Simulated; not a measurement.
TiO$_{3}$: band-structure calculation

System: TiO$_{3}$ (Pm-3m, 4 atoms in the cell).
Method: DFT PBE+D3(BJ), scalar-relativistic, plane waves, PAW, spin-polarised.

The structure was made by a generator, so it may or may not be a known phase. Figures and captions count atoms from 1; the log counts them from 0 in places.

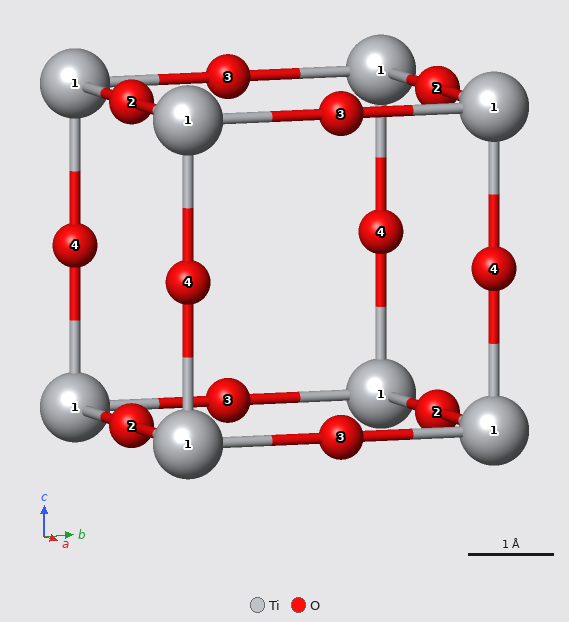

The structure (ball-and-stick view of the cell of the calculation, seen slightly off an axis; atoms are numbered from 1 in the order of the input). An atom can appear more than once, as a periodic image. Near neighbours in the periodic cell (some may lie outside the picture): Ti has 6 O at 1.93 Å; O has 2 Ti at 1.93 Å.

Input file:
```yaml
crystal:
  lattice:
    - [3.8580812543, 0.0, 0.0]
    - [0.0, 3.8580812543, 0.0]
    - [0.0, 0.0, 3.8580812543]
  atoms:
    - { symbol: Ti, position: [0.0, 0.0, 0.0], spin: 0.15 }
    - { symbol: O, position: [0.5, 0.0, 0.0], spin: -0.71 }
    - { symbol: O, position: [0.0, 0.5, 0.0], spin: -0.71 }
    - { symbol: O, position: [0.0, 0.0, 0.5], spin: -0.71 }
basis:
  ecutwfc: 420
kpoints:
  mp_grid: { grid: [12, 12, 12] }
  band_path:
    path:
      - [[0.0, 0.0, 0.0], [0.0, 0.5, 0.0], [0.5, 0.5, 0.0], [0.0, 0.0, 0.0], [0.5, 0.5, 0.5], [0.0, 0.5, 0.0]]
      - [[0.5, 0.5, 0.5], [0.5, 0.5, 0.0]]
    npoints: 14
hamiltonian:
  xc: pbe
  dispersion: d3bj
scf:
  occupations: { method: gaussian, width: 0.1 }
  n_extra_bands: 10
output:
  forces: true
  stress: true
  eigenvalues: true
  populations: true
  dos: { projected: true, de: 0.02, nscf_kmesh: { grid: [15, 15, 15] } }
  bader: true
  write_density: true
  write_potential: true
  elf: true
  volumetric_format: npy
magnetization:
  spin_polarized: true
checkpoint:
  read: start.run
  write: ck
  compress: false
  write_wavefunctions: false
  write_every: 100000
```

Launched with:
```bash
dft run input.yaml --threads 1 --pin off --max-ram 2560MiB --backend cpu --events-out ev --progress --plain --runs-dir out
```

What the program printed:
```
scf.n_extra_bands = 10 over 15 filled bands (N_el = 30.0): the run solves 25 bands
Engine: dft, x86_64-unknown-linux-gnu
Pseudopotentials: kind: paw
Pseudopotential: Ti, paw, valence charge 12, recommended cutoff 420 eV (normal), Ti.paw
Pseudopotential: O, paw, valence charge 6, recommended cutoff 420 eV (normal), O.paw
Functional definition: PBE
  parameter kappa = 0.804
  parameter beta = 0.06672455060314922
  exchange = pbe_x(kappa = kappa, mu = beta*pi^2/3)
  correlation = pbe_c(beta = beta)
Crystal: 4 atoms, lattice volume = 57.427 Å³
Basis set: ecut = 420 eV, 1141 PW (Γ), exchange–correlation on 54×54×54 points (8 copies of the dense FFT grid, shifted against one another)
Bands: 25, of which v1, the nominal top of the filled ones, is band 15 counted from 1 (14 counted from 0)
Symmetry: 48 space group operations
Space group: Pm-3m (ITA 221), of the structure as read, at distance tolerance 3.9e-5 Å
Magnetic group: BNS 221.92 (UNI 1594), of the structure as read, at distance tolerance 3.9e-5 Å
k-points: 84 of 1728
Non-local potential: Ti, projectors of the file, l = 0: 3, l = 1: 2, l = 2: 3, l = 3: 1
Non-local potential: O, projectors of the file, l = 0: 2, l = 1: 2, l = 2: 1
PAW form: soft (Blöchl's): semilocal exchange-correlation on the pseudo side does not see the compensation charge
PAW one-centre angular grid: Ti, 590 points (default); XC on 64 Gauss nodes
PAW one-centre angular grid: O, 110 points (default); XC on 64 Gauss nodes
Initial density: read from a saved state, or passed on in memory by an earlier SCF of this step, an earlier step, the calling program or the single point that the run made first
Starting moments: Σ|m| = 2.28 μB on 4 of 4 sites; this step starts from the density that it was given
Initial wavefunctions: pseudopotential atomic-orbital guess
Functional: x = pbe(κ = 0.804, μ = 0.2195149727645171), c = pbe(β = 0.06672455060314922)
iter 1 solved again at ethr=6.01e-8 eV; its pass at ethr=3.10e-3 eV (dr2=1.80e-5 eV) is discarded
SCF iter   1: F=—  HF=-4201.831211 eV  |F-HF|=—  |Δ(HF+E_count)|=         —  Δρ=1.73e-7 (↑1.70e-7 ↓1.73e-7)  dr2=4.92e-11  dr2_m=2.88e-12  M=-2.000 μB ∫|m|=2.408 μB  β_m=0.30  ethr=6.01e-8  ⟨swp⟩=2.5  Hψ=28642  notcnv=0
eigensolver tolerance schedule: the retry pair's looser diagonalisation over-reported the residual by 366185.30 of it (diagonalisation noise at an unbounded share of the residual, at the tolerance the schedule requests for it); recorded, not acted on — ethr = c·dr2/N_el stays at c = 1.0e-1
preconditioner: auto → none  [metal: Δε(μ)=0.018 eV  Ē_g=14.068 eV  σ=0.100 eV  W_gap=0.10  n_scr=18 (ndim 8)  ℏωp=23.0 eV  f_vac=0.214  D(μ)=3.09/eV (n_scr^D=26)]
SCF iter   2: F=-4201.831211 eV  HF=-4201.831211 eV  |F-HF|=1.27e-11  |Δ(HF+E_count)|=   1.40e-9  Δρ=9.05e-8 (↑8.24e-8 ↓9.05e-8)  dr2=1.38e-11  dr2_m=1.33e-13  M=-2.000 μB ∫|m|=2.408 μB  ethr=1.00e-12  ⟨swp⟩=9.0  Hψ=20029  notcnv=0
SCF 1 converged in 2 iterations: F = -4201.831211 eV  dr2 = 1.38e-11
  greatest PAW one-centre occupation: 0.999 electrons in one spin orbital (limit 2), on the Ti atom at site 0 (counted from 0), in its partial waves of l = 0
NSCF: frozen V_eff on 86 k-points
NSCF: frozen V_eff on 120 k-points
SCF converged after 2 iterations
Magnetization: -2.0000 μB (14.0000 up, 16.0000 down)
Absolute magnetization: 2.4078 μB (∫|ρ↑−ρ↓|, with the PAW one-centre terms)
Spin contamination: 0.0341 ħ² per cell (⟨S²⟩ above its minimum at these occupations)
Per-site moments (μB) at R_I (Å): [(0.13615589546032472, 0.795729258699375), (-0.6426033798417747, 0.795729258699375), (-0.6426033798417748, 0.795729258699375), (-0.6426033798417751, 0.795729258699375)]
Free energy (F): -4201.831211 eV
Harris-Foulkes:  -4201.831211 eV  (|F-HF|=1.27e-11)
Internal energy: -4201.815785 eV  (E = F + TS)
E sigma→0 (E₀):  -4201.823498 eV
Entropy (-TS):   -0.015425 eV (-3.856 meV/atom)
Fermi energy:    2.772290 eV
--- Per-component energies (eV) ---
  E_band       = -357.123654
  E_kinetic    = 787.807072
  E_local      = -2693.549693  (includes V_loc(G=0)·N_el)
  E_nonlocal   = 147.858600
  E_hartree    = 1036.278028
  E_xc         = -315.646905
  E_vxc        = -399.921500  (∫ρ·V_xc dr)
  E_paw        = -1517.583216  (= ΣΔE_a)
  E_vpaw       = -271.881505  (= ΣTr[D̂ρ^β])
  E_aug_tail   = 0.007303  (compensation charges beyond the density's cutoff)
  E_ewald      = -1646.456117
  E_disp       = -0.530858  (pairwise vdW)
  E_smearing   = -0.015425  (= −TS)
  E_closure    = -0.000000  (closes the sum)
  Σ components = -4201.831211   (vs F -4201.831211, Δ=0.00e0)
--- Forces (eV/Å), atoms counted from 1 ---
  atom   1  Ti     0.00000000    -0.00000000     0.00000000
  atom   2  O      0.00000000     0.00000000     0.00000000
  atom   3  O     -0.00000000     0.00000000     0.00000000
  atom   4  O     -0.00000000    -0.00000000    -0.00000000
  max |Σ_I F_I| component: 4.21e-29 eV/Å
--- Stress (GPa, compression-positive) ---
        0.024707       0.000000       0.000000
       -0.000000       0.024707       0.000000
        0.000000       0.000000       0.024707
  P = ⅓ Tr σ = 0.0247 GPa (0.247 kbar)
--- Band table (eV; the first three rows and the last of 168) ---
  k-point 0 ↑: bands = ["-53.2967", "-29.5620", "-29.5620", "-29.5620", "-13.9711", "-13.0405", "-13.0405", "0.6016", "0.6016", "0.6016", "2.8129", "2.8129", "2.8129", "2.9871", "2.9871", "2.9871", "5.3793", "5.3793", "5.3793", "7.6671", "7.6671", "10.4383", "17.8408", "17.8408", "19.6576"]
  k-point 1 ↑: bands = ["-53.2966", "-29.5672", "-29.5618", "-29.5618", "-13.9435", "-13.0392", "-13.0210", "0.4893", "0.6138", "0.6138", "2.7132", "2.7132", "2.7941", "2.8054", "2.9527", "2.9527", "5.3814", "5.5448", "5.5448", "7.6674", "7.9002", "10.5565", "17.6218", "17.9464", "19.5087"]
  k-point 2 ↑: bands = ["-53.2963", "-29.5812", "-29.5613", "-29.5613", "-13.8717", "-13.0354", "-12.9615", "0.1636", "0.6511", "0.6511", "2.4148", "2.4195", "2.4195", "2.7418", "2.9356", "2.9356", "5.3871", "5.9401", "5.9401", "7.6682", "8.4441", "10.8978", "17.0447", "18.2462", "19.5717"]
  k-point 83 ↓: bands = ["-53.1017", "-29.4539", "-29.4539", "-29.4539", "-13.7035", "-13.7035", "-13.7035", "-1.7179", "-1.5912", "-1.5912", "-1.3345", "-1.3345", "-1.3345", "2.2900", "2.2900", "2.2900", "7.7806", "7.7806", "7.7806", "11.5975", "11.5975", "12.6872", "17.4222", "17.4222", "17.4222"]
--- Löwdin populations: 4 sites ---
  site symbol       q [e]    m [muB]
     0     Ti     10.6689     0.2715
     1      O      6.4190    -0.7603
     2      O      6.4190    -0.7603
     3      O      6.4190    -0.7603
  spilling = 0.002464 (of n_electrons = 30.000000)
--- Bader charges: 4 sites ---
  site symbol  charge [e]  shift [e]    m [muB]
     0     Ti      2.2794     0.0049     0.1842
     1      O     -0.7598     0.0016    -0.7281
     2      O     -0.7598     0.0016    -0.7281
     3      O     -0.7598     0.0016    -0.7281
  estimated error of the sums over rays = 5.7e-4 e
```

File bader_charges.tsv:
```
# site	symbol	x_ang	y_ang	z_ang	partial_charge_e	electrons	volume_ang3	relative_density_drop	shared_charge_e	partial_wave_shift_e	spin_moment_mub
# quadrature_error_electrons = 5.7e-4
0	Ti	0.0000	0.0000	0.0000	2.27940	19.72060	6.96	-	2.27940	0.00490	0.18418
1	O	1.9290	0.0000	0.0000	-0.75980	8.75980	15.97	-	-0.75980	0.00163	-0.72806
2	O	0.0000	1.9290	0.0000	-0.75980	8.75980	15.97	-	-0.75980	0.00163	-0.72806
3	O	0.0000	0.0000	1.9290	-0.75980	8.75980	15.97	-	-0.75980	0.00163	-0.72806
```

File populations.tsv:
```
# site	symbol	l	j	q_up	q_dn
# orbitals = lowdin
# n_electrons = 30.000000
# spilling = 0.002464
0	Ti	0_3S	-	0.974418	0.975327
0	Ti	0_4S	-	0.213824	0.199086
0	Ti	1_3P	-	2.993486	2.994769
0	Ti	2_3D	-	1.288501	1.029529
1	O	0_2S	-	0.904583	0.912915
1	O	1_2P	-	1.924805	2.676745
2	O	0_2S	-	0.904583	0.912915
2	O	1_2P	-	1.924805	2.676745
3	O	0_2S	-	0.904583	0.912915
3	O	1_2P	-	1.924805	2.676745
```

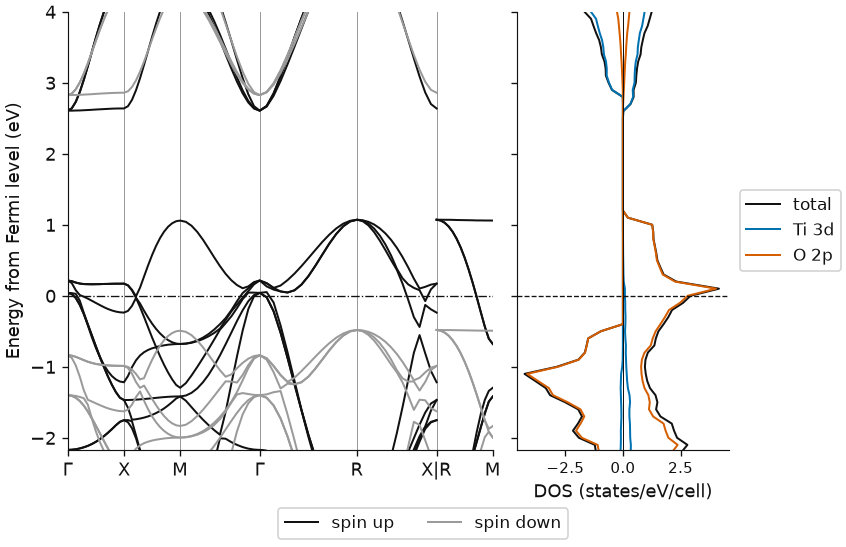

Band structure along Γ–X–M–Γ–R–X|R–M and density of states (projected on Löwdin-orthogonalised atomic shells), with energies from the Fermi level. One spin channel is metallic and the other has a gap: a half-metal.

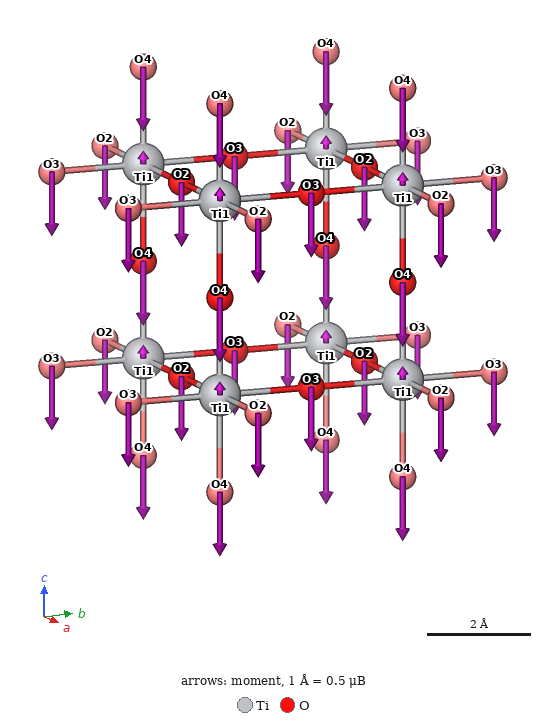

Magnetic moments of the sites as pink arrows (ball-and-stick view of the cell of the calculation, seen slightly off an axis; neighbours outside the cell are drawn fainter; atoms are numbered from 1 in the order of the input); small moments hardly show. The run is collinear, so the axis drawn is arbitrary. Site moments: all 3 O atoms (−0.64 μB); Ti1 (0.14 μB). They are counted near the atoms and needn't add up to the moment of the cell.

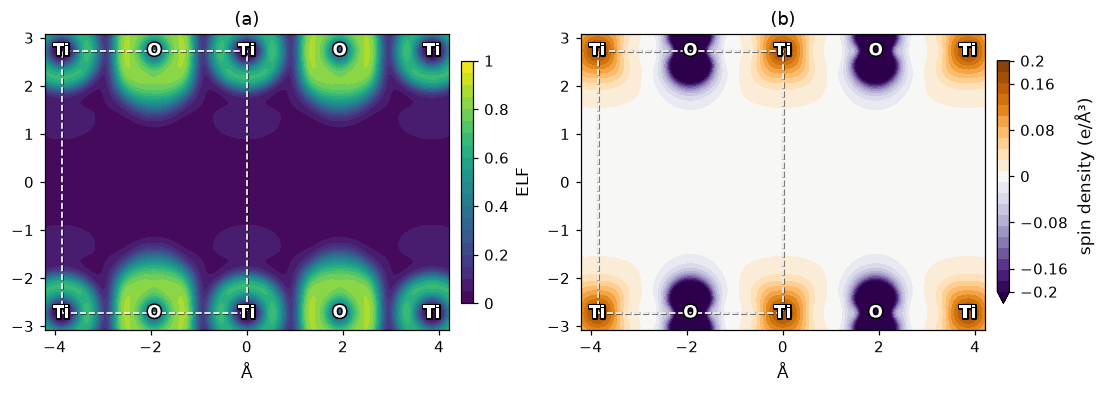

(a) ELF; (b) spin density (up minus down) on the (011) plane of the conventional cell. The section cuts through Ti and O sites. Ti–O (1.93 Å): the ELF is about 0.20 at the midpoint (a polar contact without a shared pair, in a metal). The strong features right at Ti lie inside the PAW spheres (semicore, d or f shells) and say nothing about bonding. The cell of the calculation (4 atoms) carries 2.0 μB net. The fields are those of the smooth PAW valence density.

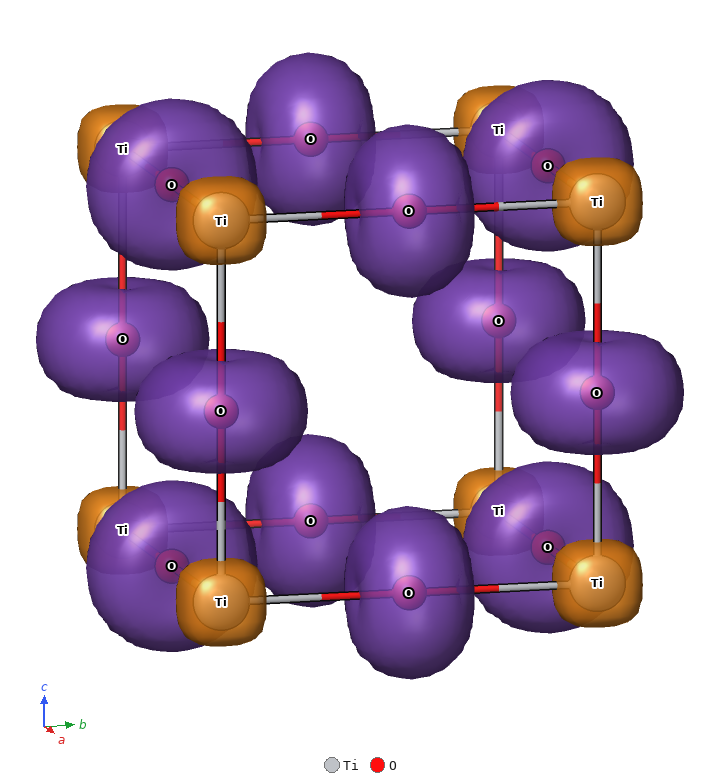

Isosurfaces of the spin density (up minus down) at +0.08 (orange) and −0.08 e/Å³ (purple), seen slightly off an axis. Sticks mark near contacts. The outline is the cell set on symmetry axes. The cell of the calculation (4 atoms) carries 2.0 μB net.

Summary:

- outcome: converged
- space group (tolerance 0.01 Å): Pm-3m (221)
- electrons treated: 30
- free energy: −4201.8312 eV
- Fermi energy: 2.772 eV
- gap on the k-point mesh: none (metallic)
- net moment of the cell: −2.00 μB
- integrated absolute moment: 2.41 μB
- pressure: 0.02 GPa
- largest force (length of the vector): under 0.001 eV/Å
- hardware: 1 thread of Intel Xeon @ 2.50GHz (Skylake/Cascade Lake), 189 GiB of memory available, shared host
- wall time: 1.7 min
- peak memory: 0.47 GiB

Notes:

The program warns: the state was not tested for a lower one.
